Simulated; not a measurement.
## Run report: CH3F3Ti, molecular dynamics

The run: molecular dynamics of CH3F3Ti. Method and program: RKS BLYP-d3bj/def2-SVP.

The geometry comes from this level: r2SCAN-D4/def2-SVP. Figures and captions count atoms from 1; the log counts them from 0 in places.

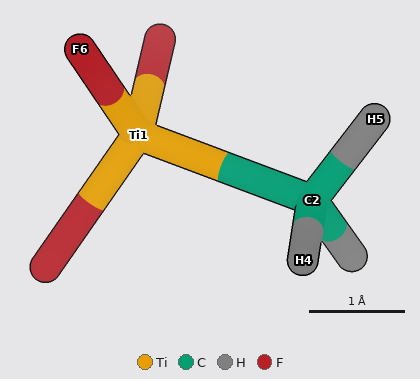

Fig. 1: The input geometry (stick view, seen at a tilt; atoms are numbered from 1 in the order of the input). Sticks mark near contacts. Bond lengths as drawn: C–H 1.10 Å, C–Ti 2.04 Å and F–Ti 1.74 Å.

## Input
```yaml
crystal:
  periodic: [false, false, false]
  atoms:
    - {symbol: Ti, position_ang: [-0.001847, 0.002692, -0.968867]}
    - {symbol: C, position_ang: [0.002120, -0.002943, 1.069936]}
    - {symbol: H, position_ang: [-1.038790, 0.030758, 1.434777]}
    - {symbol: H, position_ang: [0.553706, 0.880755, 1.434038]}
    - {symbol: H, position_ang: [0.493569, -0.923365, 1.429163]}
    - {symbol: F, position_ang: [1.665295, -0.026564, -1.469813]}
    - {symbol: F, position_ang: [-0.810555, 1.463953, -1.460696]}
    - {symbol: F, position_ang: [-0.863478, -1.425295, -1.468537]}
basis:
  gaussian: {orbitals: def2-SVP}
hamiltonian: {xc: {name: BLYP}, dispersion: d3bj}
md: {timestep: 0.5 fs, n_steps: 15, ensemble: nve, temperature: 1500, initial_velocities: maxwell_boltzmann, seed: 387}
scf: {omitted_lower_state_checks: [starts]}
```

Hardware: 4 threads of Arm Neoverse V2, 23 GiB of memory available, shared host.

Run as:
```bash
dft run in.yaml --threads 4 --pin off --events-out ev --progress --plain --max-ram 3916MiB
```

## Log
```
Functional definition: BLYP
  name "BLYP"
  cite "Becke, Phys. Rev. A 38, 3098 (1988) doi:10.1103/PhysRevA.38.3098"
  cite "Lee, Yang & Parr, Phys. Rev. B 37, 785 (1988) doi:10.1103/PhysRevB.37.785"
  parameter beta = 0.0042
  parameter a = 0.04918
  parameter b = 0.132
  parameter c = 0.2533
  parameter d = 0.349
  exchange = b88_x(beta = beta)
  correlation = lyp_c(a = a, b = b, c = c, d = d)
these checks for a lower state are left out or cut short: starts
1156 factors; their error is unknown
mean field evaluation 1: about -32332.7824 eV, gradient 8.6e1 eV
mean field evaluation 2: about -31942.4021 eV, gradient 4.2e2 eV
mean field evaluation 4: about -32345.1350 eV, gradient 3.4e1 eV
mean field evaluation 8: about -32347.6068 eV, gradient 9.7e-2 eV
mean field evaluation 16: about -32347.5603 eV, gradient 1.3e-4 eV
mean field -32347.56028805 eV, -1188.7509146218 hartree, gradient 4.5e-5 eV, S^2 0.000000; 0 other end points of the search recorded, 0 dependent functions left out
the calculation of the forces begins
reference -32347.56074007 eV, -1188.7509312335 hartree; 29, 29 occupied and 73, 73 virtual orbitals, 1156 factors
md step     0: t =     0.00 fs  T =  1500.0 K  F+E_penalty+E_count = -32347.85682200 eV  E_kin = 1.163340 eV  conserved = -32346.69348201 eV  (27 SCF iters)
these checks for a lower state are left out or cut short: starts, cluster_reference, orbital_swaps, neighbouring_geometries, increment
1156 factors; their error is unknown
mean field -32347.52998845 eV, -1188.7498011321 hartree, gradient 2.4e-5 eV, S^2 0.000000; 0 other end points of the search recorded, 0 dependent functions left out
[... from here on the field's lines of each further geometry are left out, up to the last ...]
md step     1: t =     0.50 fs  T =  1462.7 K  F+E_penalty+E_count = -32347.82579241 eV  E_kin = 1.134427 eV  conserved = -32346.69136493 eV  (32 SCF iters, 3 dispersion substeps)
md step     2: t =     1.00 fs  T =  1341.1 K  F+E_penalty+E_count = -32347.72918896 eV  E_kin = 1.040125 eV  conserved = -32346.68906408 eV  (33 SCF iters, 3 dispersion substeps)
md step     3: t =     1.50 fs  T =  1175.6 K  F+E_penalty+E_count = -32347.59895016 eV  E_kin = 0.911747 eV  conserved = -32346.68720319 eV  (33 SCF iters, 3 dispersion substeps)
md step     4: t =     2.00 fs  T =  1001.3 K  F+E_penalty+E_count = -32347.46247895 eV  E_kin = 0.776576 eV  conserved = -32346.68590264 eV  (33 SCF iters, 3 dispersion substeps)
md step     5: t =     2.50 fs  T =   844.0 K  F+E_penalty+E_count = -32347.33968480 eV  E_kin = 0.654607 eV  conserved = -32346.68507760 eV  (33 SCF iters, 3 dispersion substeps)
md step     6: t =     3.00 fs  T =   720.6 K  F+E_penalty+E_count = -32347.24345003 eV  E_kin = 0.558846 eV  conserved = -32346.68460390 eV  (33 SCF iters, 3 dispersion substeps)
md step     7: t =     3.50 fs  T =   640.5 K  F+E_penalty+E_count = -32347.18115691 eV  E_kin = 0.496776 eV  conserved = -32346.68438094 eV  (33 SCF iters, 3 dispersion substeps)
md step     8: t =     4.00 fs  T =   608.4 K  F+E_penalty+E_count = -32347.15624059 eV  E_kin = 0.471882 eV  conserved = -32346.68435889 eV  (33 SCF iters, 3 dispersion substeps)
md step     9: t =     4.50 fs  T =   624.8 K  F+E_penalty+E_count = -32347.16909622 eV  E_kin = 0.484555 eV  conserved = -32346.68454093 eV  (33 SCF iters, 3 dispersion substeps)
md step    10: t =     5.00 fs  T =   686.1 K  F+E_penalty+E_count = -32347.21706257 eV  E_kin = 0.532088 eV  conserved = -32346.68497467 eV  (33 SCF iters, 3 dispersion substeps)
md step    11: t =     5.50 fs  T =   783.8 K  F+E_penalty+E_count = -32347.29359380 eV  E_kin = 0.607856 eV  conserved = -32346.68573774 eV  (33 SCF iters, 3 dispersion substeps)
md step    12: t =     6.00 fs  T =   902.7 K  F+E_penalty+E_count = -32347.38704413 eV  E_kin = 0.700132 eV  conserved = -32346.68691245 eV  (33 SCF iters, 3 dispersion substeps)
md step    13: t =     6.50 fs  T =  1020.1 K  F+E_penalty+E_count = -32347.47972201 eV  E_kin = 0.791180 eV  conserved = -32346.68854198 eV  (33 SCF iters, 3 dispersion substeps)
md step    14: t =     7.00 fs  T =  1105.6 K  F+E_penalty+E_count = -32347.54795128 eV  E_kin = 0.857430 eV  conserved = -32346.69052090 eV  (33 SCF iters, 3 dispersion substeps)
the calculation of the forces begins
reference -32347.27304046 eV, -1188.7403584678 hartree; 29, 29 occupied and 73, 73 virtual orbitals, 1156 factors
these checks for a lower state are left out or cut short: starts
1156 factors; their error is unknown
mean field -32347.27259010 eV, -1188.7403419174 hartree, gradient 1.9e-5 eV, S^2 0.000000; 0 other end points of the search recorded, 0 dependent functions left out
the calculation of the forces begins
reference -32347.27304046 eV, -1188.7403584678 hartree; 29, 29 occupied and 73, 73 virtual orbitals, 1156 factors
md step    15: t =     7.50 fs  T =  1124.8 K  F+E_penalty+E_count = -32347.56470492 eV  E_kin = 0.872343 eV  conserved = -32346.69236166 eV  (13 SCF iters, 3 dispersion substeps)
```

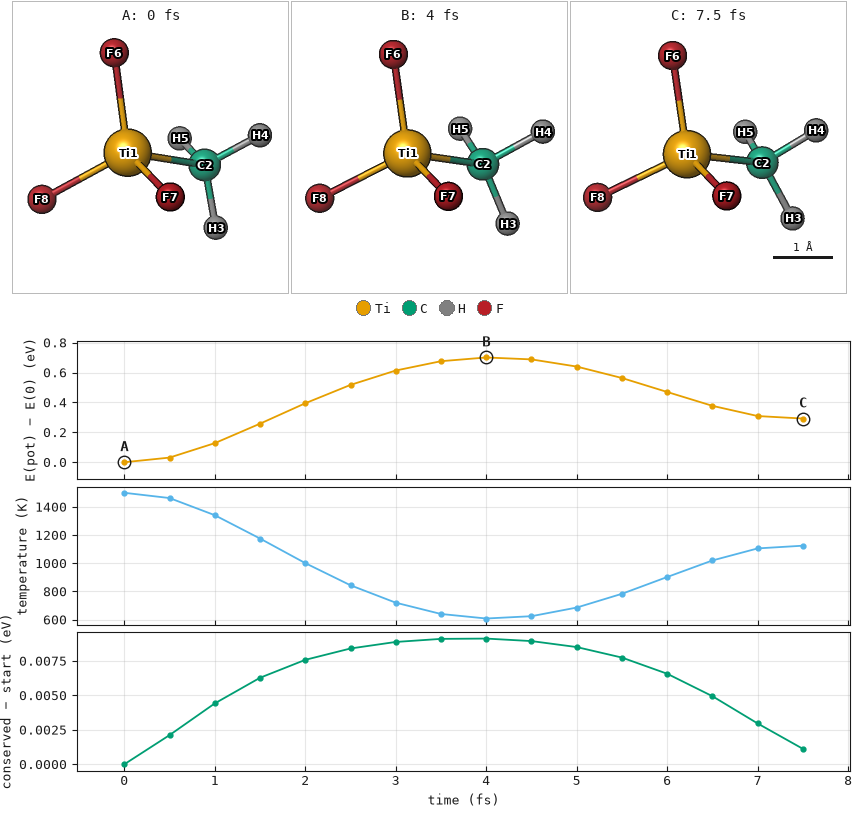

Fig. 2: Frames of the molecular dynamics (ball-and-stick, seen at a tilt) above the curves, on which the letters mark them. The trajectory kept here has 16 frames over 7.5 fs. The temperature starts at 1500 K, ranges from 608 to 1500 K and averages 857 K over the second half. The potential energy ends 0.292 eV above its first value. The conserved quantity stays within 0.0091 eV. After an unweighted best fit of the last frame on the first, the root-mean-square displacement is 0.13 Å, and H3 has moved furthest (0.26 Å).

```
Total energy: -32347.56515528 eV, -1188.7510934892 hartree
Atom 0 at    -0.021801     0.007184    -0.940222 Å, force    -0.913100    -0.001278    -0.534032 eV/Å
Atom 1 at     0.044825    -0.020243     1.066797 Å, force    -0.476382     0.035062     2.259606 eV/Å
Atom 2 at    -0.841845     0.157534     1.753320 Å, force    -0.073045    -0.560959    -0.874922 eV/Å
Atom 3 at     0.647548     0.786152     1.479854 Å, force     0.819592     1.173538    -0.387785 eV/Å
Atom 4 at     0.621532    -0.854025     1.521685 Å, force    -0.238969    -0.611994    -0.375374 eV/Å
Atom 5 at     1.621287    -0.034967    -1.452534 Å, force     1.011922    -0.002707    -0.261822 eV/Å
Atom 6 at    -0.795922     1.477930    -1.517019 Å, force    -0.040037    -0.018132     0.111682 eV/Å
Atom 7 at    -0.833045    -1.436636    -1.523921 Å, force    -0.089982    -0.013530     0.062648 eV/Å
Dipole moment:     0.039742     0.027964     0.303053 e Å
Checks for a lower state left out: starts
```

## Trajectory as extended XYZ (Å, eV, eV/Å), 16 frames, from step=0 to step=15
```
8
Properties=species:S:1:pos:R:3:forces:R:3 step=0 time_fs=0.0 energy=-32347.85682 temperature=1500.0
Ti   -0.0018    0.0027   -0.9689   -0.0008  -0.0006   0.0501
C     0.0021   -0.0029    1.0699    0.0005  -0.0005   0.1706
H    -1.0388    0.0308    1.4348   -0.2090   0.0061   0.0795
H     0.5537    0.8808    1.4340    0.1101   0.1778   0.0796
H     0.4936   -0.9234    1.4292    0.0993  -0.1844   0.0785
F     1.6653   -0.0266   -1.4698    0.5413  -0.0099  -0.1540
F    -0.8106    1.4640   -1.4607   -0.2618   0.4746  -0.1510
F    -0.8635   -1.4253   -1.4685   -0.2797  -0.4630  -0.1534
8
Properties=species:S:1:pos:R:3:forces:R:3 step=1 time_fs=0.5 energy=-32347.82579 temperature=1462.7
Ti   -0.0031    0.0030   -0.9669   -0.0584  -0.0140   0.0091
C     0.0023   -0.0029    1.0657    0.9385  -0.6026   0.9649
H    -1.0253    0.0454    1.4611   -0.2730  -0.0787   0.0681
H     0.5663    0.8871    1.4494   -0.1055  -0.2177  -0.1613
H     0.5271   -0.9529    1.4552   -0.5682   0.9095  -0.4165
F     1.6617   -0.0271   -1.4685    0.5961  -0.0081  -0.1718
F    -0.8094    1.4646   -1.4644   -0.2546   0.4527  -0.1429
F    -0.8612   -1.4258   -1.4721   -0.2750  -0.4412  -0.1496
8
Properties=species:S:1:pos:R:3:forces:R:3 step=2 time_fs=1.0 energy=-32347.72919 temperature=1341.1
Ti   -0.0043    0.0033   -0.9649   -0.1166  -0.0273  -0.0370
C     0.0027   -0.0029    1.0617    1.6149  -0.9118   1.6487
H    -1.0125    0.0599    1.4876   -0.2829  -0.1602   0.0352
H     0.5787    0.8929    1.4644   -0.2897  -0.5557  -0.3874
H     0.5594   -0.9803    1.4802   -1.0594   1.6499  -0.7924
F     1.6581   -0.0277   -1.4671    0.6481  -0.0063  -0.1891
F    -0.8083    1.4653   -1.4681   -0.2458   0.4285  -0.1334
F    -0.8590   -1.4263   -1.4758   -0.2686  -0.4171  -0.1445
8
Properties=species:S:1:pos:R:3:forces:R:3 step=3 time_fs=1.5 energy=-32347.59895 temperature=1175.6
Ti   -0.0055    0.0036   -0.9629   -0.1761  -0.0393  -0.0875
C     0.0035   -0.0032    1.0580    2.0518  -1.0230   2.2319
H    -1.0003    0.0741    1.5142   -0.2409  -0.2388  -0.0251
H     0.5903    0.8974    1.4784   -0.4339  -0.8215  -0.5887
H     0.5891   -1.0038    1.5033   -1.4023   2.1163  -1.0647
F     1.6546   -0.0282   -1.4658    0.6975  -0.0046  -0.2055
F    -0.8072    1.4661   -1.4718   -0.2355   0.4021  -0.1224
F    -0.8569   -1.4269   -1.4794   -0.2605  -0.3911  -0.1379
8
Properties=species:S:1:pos:R:3:forces:R:3 step=4 time_fs=2.0 energy=-32347.46248 temperature=1001.3
Ti   -0.0067    0.0039   -0.9609   -0.2374  -0.0492  -0.1415
C     0.0046   -0.0036    1.0548    2.2924  -1.0194   2.7303
H    -0.9887    0.0876    1.5407   -0.1575  -0.3146  -0.1136
H     0.6010    0.8999    1.4911   -0.5350  -1.0106  -0.7591
H     0.6154   -1.0221    1.5238   -1.6319   2.3870  -1.2558
F     1.6513   -0.0288   -1.4645    0.7440  -0.0032  -0.2209
F    -0.8061    1.4669   -1.4755   -0.2236   0.3737  -0.1099
F    -0.8548   -1.4275   -1.4830   -0.2509  -0.3636  -0.1296
8
Properties=species:S:1:pos:R:3:forces:R:3 step=5 time_fs=2.5 energy=-32347.33968 temperature=844.0
Ti   -0.0080    0.0043   -0.9590   -0.3008  -0.0564  -0.1970
C     0.0062   -0.0042    1.0521    2.3847  -0.9610   3.1562
H    -0.9775    0.1004    1.5669   -0.0484  -0.3871  -0.2262
H     0.6103    0.9000    1.5019   -0.5938  -1.1251  -0.8959
H     0.6378   -1.0348    1.5414   -1.7790   2.5232  -1.3869
F     1.6480   -0.0294   -1.4633    0.7877  -0.0021  -0.2348
F    -0.8051    1.4677   -1.4793   -0.2103   0.3433  -0.0958
F    -0.8527   -1.4282   -1.4867   -0.2400  -0.3349  -0.1195
8
Properties=species:S:1:pos:R:3:forces:R:3 step=6 time_fs=3.0 energy=-32347.24345 temperature=720.6
Ti   -0.0092    0.0046   -0.9570   -0.3661  -0.0606  -0.2522
C     0.0083   -0.0051    1.0500    2.3738  -0.8900   3.5161
H    -0.9664    0.1123    1.5927    0.0689  -0.4554  -0.3550
H     0.6182    0.8974    1.5106   -0.6125  -1.1694  -0.9981
H     0.6560   -1.0414    1.5556   -1.8688   2.5705  -1.4755
F     1.6448   -0.0299   -1.4620    0.8284  -0.0012  -0.2472
F    -0.8041    1.4686   -1.4830   -0.1958   0.3113  -0.0803
F    -0.8506   -1.4289   -1.4904   -0.2279  -0.3053  -0.1077
8
Properties=species:S:1:pos:R:3:forces:R:3 step=7 time_fs=3.5 energy=-32347.18116 temperature=640.5
Ti   -0.0105    0.0049   -0.9551   -0.4328  -0.0619  -0.3051
C     0.0108   -0.0061    1.0487    2.2974  -0.8352   3.8119
H    -0.9552    0.1231    1.6175    0.1784  -0.5175  -0.4905
H     0.6247    0.8921    1.5169   -0.5938  -1.1484  -1.0655
H     0.6697   -1.0419    1.5663   -1.9201   2.5607  -1.5352
F     1.6417   -0.0305   -1.4609    0.8659  -0.0006  -0.2578
F    -0.8031    1.4695   -1.4868   -0.1802   0.2778  -0.0635
F    -0.8485   -1.4297   -1.4941   -0.2148  -0.2749  -0.0943
8
Properties=species:S:1:pos:R:3:forces:R:3 step=8 time_fs=4.0 energy=-32347.15624 temperature=608.4
Ti   -0.0118    0.0052   -0.9531   -0.5005  -0.0603  -0.3540
C     0.0139   -0.0073    1.0481    2.1802  -0.8125   4.0391
H    -0.9435    0.1326    1.6412    0.2673  -0.5716  -0.6225
H     0.6297    0.8839    1.5206   -0.5388  -1.0646  -1.0980
H     0.6788   -1.0362    1.5733   -1.9436   2.5101  -1.5737
F     1.6387   -0.0310   -1.4597    0.8999  -0.0002  -0.2664
F    -0.8022    1.4705   -1.4906   -0.1637   0.2430  -0.0453
F    -0.8465   -1.4304   -1.4978   -0.2008  -0.2439  -0.0793
8
Properties=species:S:1:pos:R:3:forces:R:3 step=9 time_fs=4.5 energy=-32347.16910 temperature=624.8
Ti   -0.0131    0.0055   -0.9512   -0.5683  -0.0561  -0.3976
C     0.0173   -0.0086    1.0483    2.0316  -0.8251   4.1869
H    -0.9311    0.1408    1.6634    0.3268  -0.6153  -0.7421
H     0.6335    0.8732    1.5217   -0.4472  -0.9177  -1.0944
H     0.6832   -1.0246    1.5766   -1.9405   2.4195  -1.5914
F     1.6359   -0.0316   -1.4586    0.9301  -0.0001  -0.2728
F    -0.8012    1.4715   -1.4944   -0.1464   0.2071  -0.0259
F    -0.8445   -1.4313   -1.5015   -0.1860  -0.2124  -0.0627
8
Properties=species:S:1:pos:R:3:forces:R:3 step=10 time_fs=5.0 energy=-32347.21706 temperature=686.1
Ti   -0.0145    0.0057   -0.9493   -0.6352  -0.0495  -0.4351
C     0.0212   -0.0101    1.0494    1.8464  -0.8631   4.2382
H    -0.9180    0.1475    1.6838    0.3514  -0.6466  -0.8416
H     0.6361    0.8604    1.5202   -0.3173  -0.7057  -1.0533
H     0.6830   -1.0071    1.5760   -1.9022   2.2750  -1.5812
F     1.6331   -0.0322   -1.4575    0.9561  -0.0001  -0.2770
F    -0.8003    1.4726   -1.4981   -0.1286   0.1702  -0.0054
F    -0.8426   -1.4321   -1.5052   -0.1706  -0.1802  -0.0446
8
Properties=species:S:1:pos:R:3:forces:R:3 step=11 time_fs=5.5 energy=-32347.29359 temperature=783.8
Ti   -0.0159    0.0060   -0.9475   -0.7002  -0.0408  -0.4660
C     0.0254   -0.0118    1.0513    1.6072  -0.9023   4.1711
H    -0.9041    0.1526    1.7022    0.3384  -0.6634  -0.9149
H     0.6381    0.8458    1.5162   -0.1476  -0.4268  -0.9740
H     0.6782   -0.9842    1.5717   -1.8102   2.0488  -1.5284
F     1.6305   -0.0327   -1.4564    0.9776  -0.0004  -0.2788
F    -0.7994    1.4736   -1.5019   -0.1105   0.1327   0.0162
F    -0.8406   -1.4330   -1.5090   -0.1548  -0.1477  -0.0252
8
Properties=species:S:1:pos:R:3:forces:R:3 step=12 time_fs=6.0 energy=-32347.38704 temperature=902.7
Ti   -0.0173    0.0063   -0.9456   -0.7619  -0.0307  -0.4906
C     0.0300   -0.0137    1.0541    1.2879  -0.9032   3.9620
H    -0.8893    0.1562    1.7184    0.2874  -0.6641  -0.9572
H     0.6396    0.8302    1.5098    0.0610  -0.0830  -0.8584
H     0.6692   -0.9564    1.5637   -1.6377   1.7019  -1.4119
F     1.6280   -0.0333   -1.4554    0.9942  -0.0009  -0.2781
F    -0.7985    1.4747   -1.5057   -0.0923   0.0947   0.0389
F    -0.8387   -1.4339   -1.5127   -0.1386  -0.1147  -0.0046
8
Properties=species:S:1:pos:R:3:forces:R:3 step=13 time_fs=6.5 energy=-32347.47972 temperature=1020.1
Ti   -0.0188    0.0066   -0.9438   -0.8189  -0.0200  -0.5095
C     0.0348   -0.0157    1.0576    0.8566  -0.8062   3.5872
H    -0.8739    0.1582    1.7323    0.1997  -0.6475  -0.9656
H     0.6413    0.8144    1.5014    0.3025   0.3157  -0.7129
H     0.6562   -0.9245    1.5523   -1.3490   1.1841  -1.2037
F     1.6256   -0.0338   -1.4544    1.0056  -0.0015  -0.2750
F    -0.7976    1.4758   -1.5095   -0.0743   0.0566   0.0624
F    -0.8368   -1.4348   -1.5165   -0.1223  -0.0813   0.0171
8
Properties=species:S:1:pos:R:3:forces:R:3 step=14 time_fs=7.0 energy=-32347.54795 temperature=1105.6
Ti   -0.0203    0.0069   -0.9420   -0.8698  -0.0097  -0.5235
C     0.0398   -0.0179    1.0619    0.2779  -0.5269   3.0244
H    -0.8580    0.1586    1.7440    0.0782  -0.6130  -0.9384
H     0.6438    0.7994    1.4913    0.5633   0.7471  -0.5498
H     0.6399   -0.8898    1.5380   -0.8984   0.4333  -0.8696
F     1.6234   -0.0344   -1.4535    1.0116  -0.0021  -0.2695
F    -0.7968    1.4768   -1.5133   -0.0568   0.0189   0.0867
F    -0.8349   -1.4357   -1.5202   -0.1060  -0.0475   0.0397
8
Properties=species:S:1:pos:R:3:forces:R:3 step=15 time_fs=7.5 energy=-32347.56471 temperature=1124.8
Ti   -0.0218    0.0072   -0.9402   -0.9131  -0.0013  -0.5340
C     0.0448   -0.0202    1.0668   -0.4764   0.0351   2.2596
H    -0.8418    0.1575    1.7533   -0.0730  -0.5610  -0.8749
H     0.6475    0.7862    1.4799    0.8196   1.1735  -0.3878
H     0.6215   -0.8540    1.5217   -0.2390  -0.6120  -0.3754
F     1.6213   -0.0350   -1.4525    1.0119  -0.0027  -0.2618
F    -0.7959    1.4779   -1.5170   -0.0400  -0.0181   0.1117
F    -0.8330   -1.4366   -1.5239   -0.0900  -0.0135   0.0626
```

## Results in brief

```csv
quantity,value
outcome,finished
mean temperature over the second half,857 K
trajectory,"15 steps, 7.5 fs"
ensemble,nve
temperature in the input,1500 K
time step,0.5 fs
potential energy (last step),−32347.5652 eV
mean-field energy (last step),−32347.2730 eV
dispersion energy (last step),−0.2921 eV
SCF solution under orbital rotations (last step),stable
largest force (length of the vector) (last step),2.310 eV/Å
dipole moment (last step),1.47 D
wall time,16 s (CPU time 57 s)
peak memory,0.38 GiB
```

So short a trajectory is not equilibrated.
